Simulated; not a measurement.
## Si3NiP4: what the settings do to the optical spectrum

How far do the settings move the optical read-outs of Si3NiP4?

Program: an electronic-structure code. Level of theory: DFT, PBEsol+U, plane-wave PAW, default files, scalar-relativistic, independent-particle optical response without local fields. Results are calculated unless marked as measured.

## Step 1: Starting point

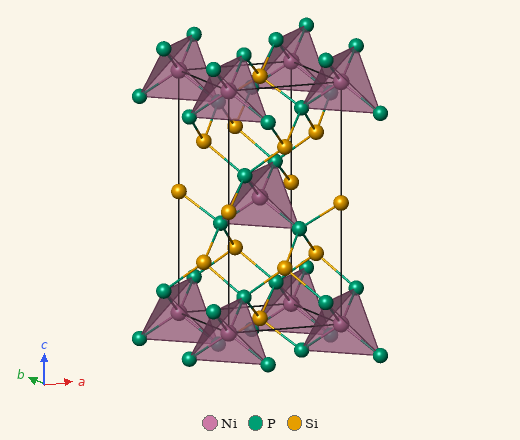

The cell as given, slightly off an axis (nickel pink, phosphorus teal, silicon orange). This picture shows the conventional cell, with its axes. Some periodic images of atoms are drawn too.

## Step 2: Spectrum

The spectrum is a sum over vertical transitions between filled and empty bands at the fixed density, so many empty bands are needed.

Input file input.yaml:

```yaml
crystal:
  lattice:
    - [-2.5799, 2.5799, 5.175]
    - [2.5799, -2.5799, 5.175]
    - [2.5799, 2.5799, -5.175]
  atoms:
    - { symbol: Ni, position: [0.0, 0.0, 0.0] }
    - { symbol: P, position: [0.3614, 0.3614, 0.4856] }
    - { symbol: P, position: [0.1242, 0.6386, 0.0] }
    - { symbol: P, position: [0.8758, 0.8758, 0.5144] }
    - { symbol: P, position: [0.6386, 0.1242, 0.0] }
    - { symbol: Si, position: [0.75, 0.25, 0.5] }
    - { symbol: Si, position: [0.25, 0.75, 0.5] }
    - { symbol: Si, position: [0.5, 0.5, 0.0] }
kpoints:
  mp_grid: { grid: [6, 6, 6] }
scf:
  occupations: { method: gaussian, width: 0.02 }
hamiltonian:
  xc: pbesol
  pseudopotentials: { kind: paw }
  hubbard: [{ species: Ni, l: d, u_eff: 6.2 }]
output:
  optics:
    e_range: [0, 20]
    de: 0.05
    sigma: 0.1
    nscf_kmesh: { grid: [8, 8, 8] }
    bands: { spectra_wanted_up_to: 20 }
```

Run with:

```
$ dft run input.yaml --threads 8 --pin off --max-ram 16384MiB --backend cpu --events-out ev --progress --plain --runs-dir out
```

Numbers of over 12 decimals in the logs are rounded to 6 here.

The program printed:

```text
[...]
Crystal: 8 atoms, lattice volume = 137.777 Å³
Basis set: ecut = 420 eV, 2705 PW (Γ)
Bands: 33, of which v1, the nominal top of the filled ones, is band 25 counted from 1 (24 counted from 0)
[...]
Space group: I-42m (ITA 121), of the structure as read, at distance tolerance 5.2e-5 Å
k-points: 30 of 216 (time reversal used)
[...]
preconditioner: auto → Resta (q_TF=auto, 2.304 Å⁻¹)  ε∞=5.8  [insulator: Δε(μ)=1.252 eV  Ē_g=9.372 eV  σ=0.020 eV  W_gap=1.00  n_scr=30 (ndim 8)  ℏωp=20.5 eV  f_vac=0.000  D(μ)=0.00/eV (n_scr^D=0)  ε∞_Penn≈5.8]
[...]
SCF 1 converged in 17 iterations: F = -10629.247552 eV  dr2 = 9.72e-12
[...]
SCF converged after 17 iterations
Free energy (F): -10629.247552 eV
[...]
Fermi energy:    8.721586 eV
[...]
(head of the table of spectra)
# eps_inf(xx yy zz) = 16.450749 16.450749 17.627564
# eps_inf_bands = all
# eps_inf_summed_bands(xx yy zz) = 16.415447 16.415447 17.592295
# eps_inf_completed(xx yy zz) = 16.450749 16.450749 17.627564
# k_sum = mesh_cells
# eps2_relative_error = 0.0007
# eps_inf_relative_error = 0.0037
# f_sum_n_eff(xx yy zz) = 32.546436 32.546436 32.539262 of n_electrons = 50.000000
# f_sum_n_eff_momentum_only(xx yy zz) = 36.421679 36.421679 36.433044
# n_bands = 86
# n_bands_set_by = photon_energy
# valid_up_to_ev = 23.224108
# evaluated_top_ev = 126.500000
# all_electron_strengths = true
# band_completion = completed
# lanczos_steps = 12
# wanted_up_to_ev = 20.000000
# change_inside_cells = 0.0004 (estimated)
```

Run time: 93 s. Hardware: 8 threads of Arm Neoverse V1, shared host; peak memory 2.7 GiB; 11 min of CPU time.

This step gave:

- electronic dielectric constant ε∞, mean over x, y and z (by symmetry where fewer were run): 16.84
- absorption onset, first axis (α over 10⁴ cm⁻¹, or the direct gap if that lies higher): 0.8943 eV
- main peak of Im epsilon, first axis: 2.744 eV
- photocurrent from vertical transitions in a film 500 nm thick on a perfect mirror (two passes), AM1.5G, no front reflection, all carriers collected: 52.34 mA/cm²
- least direct gap on the mesh: 0.5873 eV
- bands summed: 86
- spectra valid up to: 23.22 eV
- program's estimate of the k-sum error in Im epsilon: 0.07 %
- electrons in the f-sum: 32.55

The Im ε has structure finer than the step of the table below, so its rows give means over 1 eV, whole bins alone (the curve runs from 0 to 20 eV). Peaks (eV: height): E ∥ x or y 2.8: 22.5, 4.0: 19.1; E ∥ z 3.1: 33.8, 4.9: 17.1.

Im ε against photon energy; means over each step:

```csv
photon energy (eV),E ∥ x or y,E ∥ z
1,1.36,1.54
2,9.83,11.7
3,19.2,27.1
4,17.4,10.6
5,16.3,14.9
6,10.7,12.4
7,6.01,5.83
8,3.91,3.80
9,2.50,2.21
10,1.75,1.61
11,1.14,1.21
12,0.958,0.936
13,0.727,0.819
14,0.600,0.648
15,0.504,0.503
16,0.430,0.396
17,0.346,0.320
18,0.288,0.289
19,0.236,0.231
```

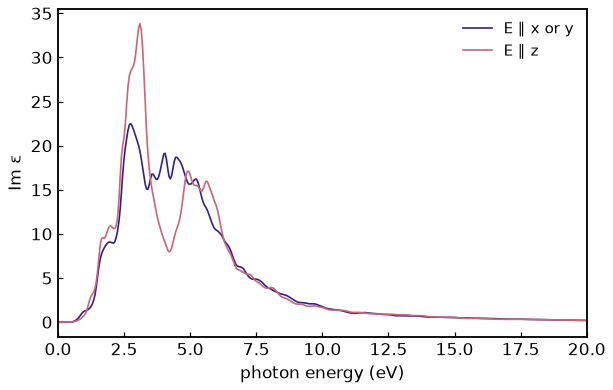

Im ε against photon energy.

## Step 3: Functional LDA

The cell stays as it is, so only the potential changes with the functional.

This step: DFT, LDA+U, plane-wave PAW, default files, scalar-relativistic, independent-particle optical response without local fields.

Changes to input.yaml since step 2:

```diff
@@ -19,3 +19,3 @@
 hamiltonian:
-  xc: pbesol
+  xc: lda
   pseudopotentials: { kind: paw }
```

The program printed:

```text
[...]
Crystal: 8 atoms, lattice volume = 137.777 Å³
Basis set: ecut = 420 eV, 2705 PW (Γ)
Bands: 33, of which v1, the nominal top of the filled ones, is band 25 counted from 1 (24 counted from 0)
[...]
k-points: 30 of 216 (time reversal used)
[...]
SCF 1 converged in 15 iterations: F = -10502.941619 eV  dr2 = 3.72e-12
[...]
SCF converged after 15 iterations
Free energy (F): -10502.941619 eV
[...]
Fermi energy:    8.580306 eV
[...]
(head of the table of spectra)
# eps_inf(xx yy zz) = 16.559992 16.559992 17.791966
# eps_inf_bands = all
# eps_inf_summed_bands(xx yy zz) = 16.524300 16.524300 17.756308
# eps_inf_completed(xx yy zz) = 16.559992 16.559992 17.791966
# k_sum = mesh_cells
# eps2_relative_error = 0.0007
# eps_inf_relative_error = 0.0037
# f_sum_n_eff(xx yy zz) = 32.413610 32.413610 32.406824 of n_electrons = 50.000000
# f_sum_n_eff_momentum_only(xx yy zz) = 36.514747 36.514747 36.526319
# n_bands = 86
# n_bands_set_by = photon_energy
# valid_up_to_ev = 23.119467
# evaluated_top_ev = 125.900000
# all_electron_strengths = true
# band_completion = completed
# lanczos_steps = 12
# wanted_up_to_ev = 20.000000
# change_inside_cells = 0.0004 (estimated)
```

Elapsed: 93 s, on 8 threads; peak memory 2.7 GiB; 11 min of CPU time.

This step gave:

| Quantity | Value |
| --- | --- |
| electronic dielectric constant ε∞, mean over x, y and z (by symmetry where fewer were run) | 16.97 |
| absorption onset, first axis (α over 10⁴ cm⁻¹, or the direct gap if that lies higher) | 0.8918 eV |
| main peak of Im epsilon, first axis | 2.730 eV |
| photocurrent from vertical transitions in a film 500 nm thick on a perfect mirror (two passes), AM1.5G, no front reflection, all carriers collected | 52.53 mA/cm² |
| least direct gap on the mesh | 0.5843 eV |
| spectra valid up to | 23.12 eV |
| electrons in the f-sum | 32.41 |

The Im ε, E ∥ x or y has structure finer than the step of the table below, so its rows give means over 1 eV, whole bins alone (the curve runs from 0 to 20 eV). Peaks (eV: height): base run 2.8: 22.5, 4.0: 19.1; functional LDA 2.8: 22.4, 4.0: 19.3.

The runs together, line E ∥ x or y. Table of Im ε, E ∥ x or y by photon energy; means over each step:

```csv
photon energy (eV),base run,functional LDA
1,1.36,1.43
2,9.83,10.2
3,19.2,19.2
4,17.4,17.5
5,16.3,16.2
6,10.7,10.5
7,6.01,5.92
8,3.91,3.87
9,2.50,2.49
10,1.75,1.73
11,1.14,1.13
12,0.958,0.955
13,0.727,0.725
14,0.600,0.596
15,0.504,0.503
16,0.430,0.430
17,0.346,0.345
18,0.288,0.287
19,0.236,0.235
```

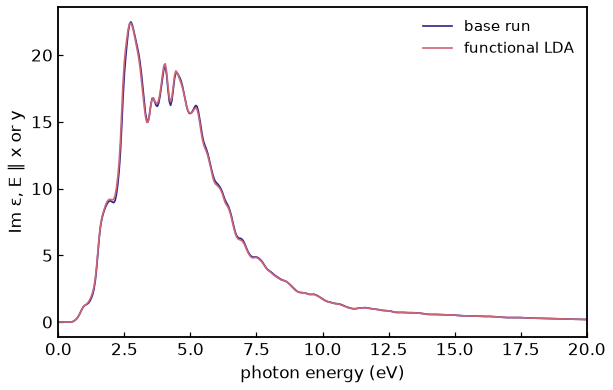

Im ε, E ∥ x or y against photon energy.

ε∞ goes from 16.8 to 17.0, the least direct gap goes from 0.587 to 0.584 eV, the onset goes from 0.894 to 0.892 eV and the main peak goes from 2.74 to 2.73 eV, at about the same cost.

## Step 4: No Hubbard U

The on-site term changes where the localised states lie.

This step: DFT, PBEsol, plane-wave PAW, default files, scalar-relativistic, independent-particle optical response without local fields.

Changes to input.yaml since step 3:

```diff
@@ -17,7 +17,6 @@
 scf:
-  occupations: { method: gaussian, width: 0.02 }
+  occupations: { method: fixed }
 hamiltonian:
-  xc: lda
+  xc: pbesol
   pseudopotentials: { kind: paw }
-  hubbard: [{ species: Ni, l: d, u_eff: 6.2 }]
 output:
```

The program printed:

```text
[...]
Crystal: 8 atoms, lattice volume = 137.777 Å³
Basis set: ecut = 420 eV, 2705 PW (Γ)
Bands: 33, of which v1, the nominal top of the filled ones, is band 25 counted from 1 (24 counted from 0)
[...]
k-points: 30 of 216 (time reversal used)
[...]
SCF 1 converged in 12 iterations: F = -10631.893783 eV  dr2 = 1.17e-12
[...]
SCF converged after 12 iterations
Free energy (F): -10631.893783 eV
[...]
Fermi energy:    8.758854 eV
[...]
(head of the table of spectra)
# eps_inf(xx yy zz) = 18.890998 18.890998 20.018476
# eps_inf_bands = all
# eps_inf_summed_bands(xx yy zz) = 18.856894 18.856894 19.984399
# eps_inf_completed(xx yy zz) = 18.890998 18.890998 20.018476
# k_sum = mesh_cells
# eps2_relative_error = 0.0007
# eps_inf_relative_error = 0.0037
# f_sum_n_eff(xx yy zz) = 32.488426 32.488426 32.481964 of n_electrons = 50.000000
# f_sum_n_eff_momentum_only(xx yy zz) = 36.801826 36.801826 36.818267
# n_bands = 86
# n_bands_set_by = photon_energy
# valid_up_to_ev = 23.001766
# evaluated_top_ev = 128.350000
# all_electron_strengths = true
# band_completion = completed
# lanczos_steps = 12
# wanted_up_to_ev = 20.000000
# change_inside_cells = 0.0005 (estimated)
```

Run time: 85 s. Hardware: 8 threads; peak memory 2.5 GiB; 11 min of CPU time.

Read-outs, printed or worked out from the files:

```
electronic dielectric constant ε∞, mean over x, y and z (by symmetry where fewer were run)                                                          : 19.27
absorption onset, first axis (α over 10⁴ cm⁻¹, or the direct gap if that lies higher)                                                               : 0.7528 eV
main peak of Im epsilon, first axis                                                                                                                 : 2.476 eV
photocurrent from vertical transitions in a film 500 nm thick on a perfect mirror (two passes), AM1.5G, no front reflection, all carriers collected : 58.42 mA/cm²
least direct gap on the mesh                                                                                                                        : 0.5035 eV
spectra valid up to                                                                                                                                 : 23.00 eV
electrons in the f-sum                                                                                                                              : 32.49
```

The Im ε, E ∥ x or y has structure finer than the step of the table below, so its rows give means over 1 eV, whole bins alone (the curve runs from 0 to 20 eV). Peaks (eV: height): base run 2.8: 22.5, 4.0: 19.1; no Hubbard U 2.5: 25.3, 4.6: 18.3.

The runs together, line E ∥ x or y. Im ε, E ∥ x or y against photon energy; means over each step:

```csv
photon energy (eV),base run,no Hubbard U
1,1.36,3.72
2,9.83,15.3
3,19.2,18.6
4,17.4,14.3
5,16.3,16.8
6,10.7,10.8
7,6.01,6.24
8,3.91,3.76
9,2.50,2.43
10,1.75,1.70
11,1.14,1.23
12,0.958,0.931
13,0.727,0.710
14,0.600,0.587
15,0.504,0.490
16,0.430,0.408
17,0.346,0.321
18,0.288,0.266
19,0.236,0.213
```

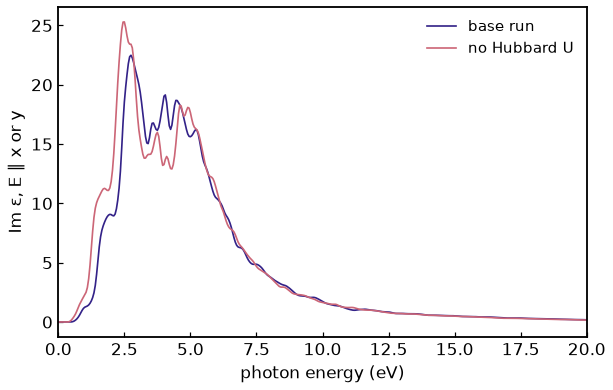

Im ε, E ∥ x or y against photon energy.

ε∞ goes from 16.8 to 19.3, the least direct gap goes from 0.587 to 0.504 eV, the onset goes from 0.894 to 0.753 eV and the main peak goes from 2.74 to 2.48 eV, at about the same cost.

## Step 5: Norm-conserving files

Norm-conserving potentials need a higher cutoff and treat the core region otherwise than PAW, so they check the potentials.

This step: DFT, PBEsol+U, plane waves, norm-conserving files, scalar-relativistic, independent-particle optical response without local fields.

Changes to input.yaml since step 4:

```diff
@@ -17,6 +17,7 @@
 scf:
-  occupations: { method: fixed }
+  occupations: { method: gaussian, width: 0.02 }
 hamiltonian:
   xc: pbesol
-  pseudopotentials: { kind: paw }
+  pseudopotentials: { kind: nc }
+  hubbard: [{ species: Ni, l: d, u_eff: 6.2 }]
 output:
```

The program printed:

```text
[...]
Crystal: 8 atoms, lattice volume = 137.777 Å³
Basis set: ecut = 1333.357926 eV, 15323 PW (Γ)
Bands: 33, of which v1, the nominal top of the filled ones, is band 25 counted from 1 (24 counted from 0)
[...]
k-points: 30 of 216 (time reversal used)
[...]
SCF 1 converged in 10 iterations: F = -5660.456409 eV  dr2 = 6.73e-8
[...]
SCF converged after 10 iterations
Free energy (F): -5660.456409 eV
[...]
Fermi energy:    8.739239 eV
[...]
(head of the table of spectra)
# eps_inf(xx yy zz) = 16.443968 16.443968 17.633870
# eps_inf_bands = all
# eps_inf_summed_bands(xx yy zz) = 16.410893 16.410893 17.600811
# eps_inf_completed(xx yy zz) = 16.443968 16.443968 17.633870
# k_sum = mesh_cells
# eps2_relative_error = 0.0007
# eps_inf_relative_error = 0.0037
# f_sum_n_eff(xx yy zz) = 32.611988 32.611988 32.602790 of n_electrons = 50.000000
# f_sum_n_eff_momentum_only(xx yy zz) = 41.000333 41.000333 40.985939
# n_bands = 86
# n_bands_set_by = photon_energy
# valid_up_to_ev = 23.235183
# evaluated_top_ev = 126.500000
# band_completion = completed
# lanczos_steps = 21
# wanted_up_to_ev = 20.000000
# change_inside_cells = 0.0004 (estimated)
```

The job ended after 5.1 min (8 threads; peak memory 5.2 GiB).

Numbers from this step:

```
electronic dielectric constant ε∞, mean over x, y and z (by symmetry where fewer were run)                                                          : 16.84
absorption onset, first axis (α over 10⁴ cm⁻¹, or the direct gap if that lies higher)                                                               : 0.8912 eV
main peak of Im epsilon, first axis                                                                                                                 : 2.745 eV
photocurrent from vertical transitions in a film 500 nm thick on a perfect mirror (two passes), AM1.5G, no front reflection, all carriers collected : 52.43 mA/cm²
least direct gap on the mesh                                                                                                                        : 0.5832 eV
spectra valid up to                                                                                                                                 : 23.24 eV
electrons in the f-sum                                                                                                                              : 32.61
```

The Im ε, E ∥ x or y has structure finer than the step of the table below, so its rows give means over 1 eV, whole bins alone (the curve runs from 0 to 20 eV). Peaks (eV: height): base run 2.8: 22.5, 4.0: 19.1; norm-conserving files 2.8: 22.4, 4.0: 19.3.

The runs together, line E ∥ x or y. Table of Im ε, E ∥ x or y by photon energy; means over each step:

```csv
photon energy (eV),base run,norm-conserving files
1,1.36,1.37
2,9.83,9.81
3,19.2,19.2
4,17.4,17.4
5,16.3,16.3
6,10.7,10.6
7,6.01,6.00
8,3.91,3.92
9,2.50,2.52
10,1.75,1.76
11,1.14,1.15
12,0.958,0.964
13,0.727,0.731
14,0.600,0.605
15,0.504,0.510
16,0.430,0.436
17,0.346,0.349
18,0.288,0.291
19,0.236,0.237
```

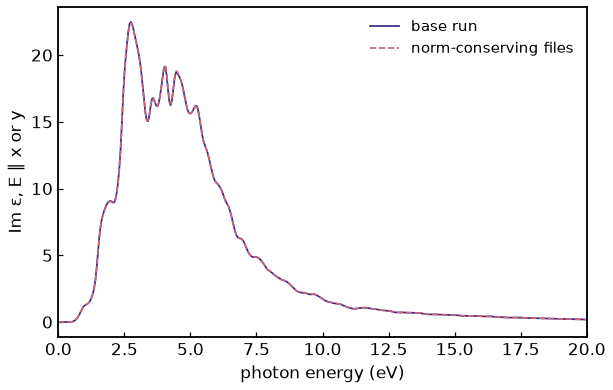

Im ε, E ∥ x or y, plotted against photon energy.

ε∞ stays at 16.8, the least direct gap goes from 0.587 to 0.583 eV, the onset goes from 0.894 to 0.891 eV and the main peak hardly moves (2.744 to 2.745 eV), at 3.3 times the base run's time.

## Step 6: Cost and result

Times are for 8 threads of Arm Neoverse V1, shared host. Results by setting:

```csv
no.,run,"electronic dielectric constant ε∞, mean over x, y and z (by symmetry where fewer were run)","absorption onset, first axis (α over 10⁴ cm⁻¹, or the direct gap if that lies higher) (eV)",least direct gap on the mesh (eV),"main peak of Im epsilon, first axis (eV)",time,memory (GiB)
1,spectrum,16.84,0.8943,0.5873,2.744,93 s,2.7
2,functional LDA,16.97,0.8918,0.5843,2.730,93 s,2.7
3,no Hubbard U,19.27,0.7528,0.5035,2.476,85 s,2.5
4,norm-conserving files,16.84,0.8912,0.5832,2.745,5.1 min,5.2
```

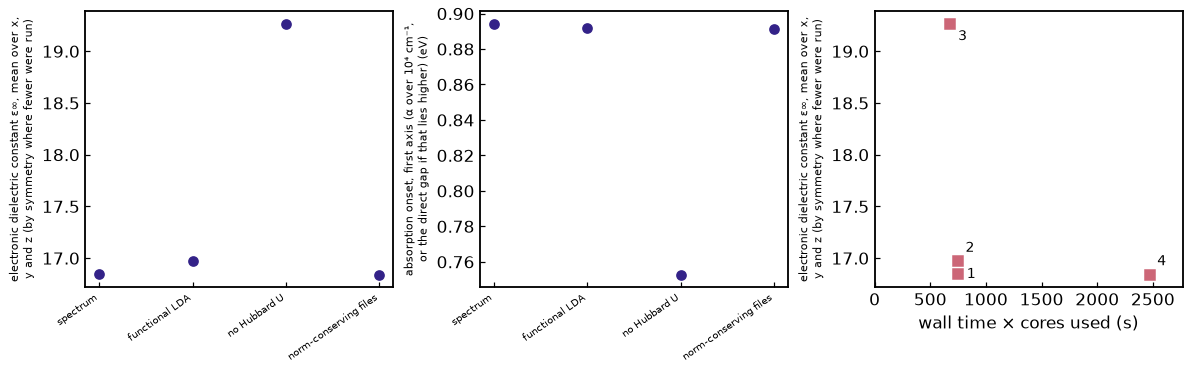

The series as plots; the last panel sets the first result against cost, with the runs numbered as in the table.

## Step 7: Summary of results

```yaml
electronic_dielectric_constant_eps_infinity_mean_over_x_y_and_z_by_symmetry_where_fewer_were_run_independent_particles: 16.8
absorption_onset_first_axis_alpha_over_1e4_cm_minus1_or_the_direct_gap_if_that_lies_higher: 0.894 eV
main_peak_of_im_epsilon_first_axis: 2.74 eV
photocurrent_from_vertical_transitions_in_a_film_500_nm_thick_on_a_perfect_mirror_two_passes_am1p5g_no_front_reflection_all_carriers_collected: 52.3 mA/cm²
```

In words: ε∞ moves most in “no Hubbard U” (+14 %). It changes by under 1 % in “functional LDA” and “norm-conserving files”. The absorption coefficient passes 10⁴ cm⁻¹ at 0.89 eV, in the infrared, so it absorbs across the visible. Across the runs of step 6 the electronic dielectric constant ε∞, mean over x, y and z (by symmetry where fewer were run) runs from 16.8 (norm-conserving files) to 19.3 (no Hubbard U), while the wall time spans a factor of 3.6. Excitons and phonon-assisted transitions are missing, and so are local fields. In the base run ε includes the program's bounded estimate of what the bands above those summed add. The run has no spin polarisation. A start with parallel moments lost them; other magnetic orders weren't tried.

[Logs are printed without paths, hosts, clocks, repeated set-up lines and the standing remarks that a program may print on its own settings, such as how far it seeks lower states.]

[Hosts, paths, dates, database ids (printed as entryN), source tags and the programs' standing remarks are cut or masked in the printed files.]
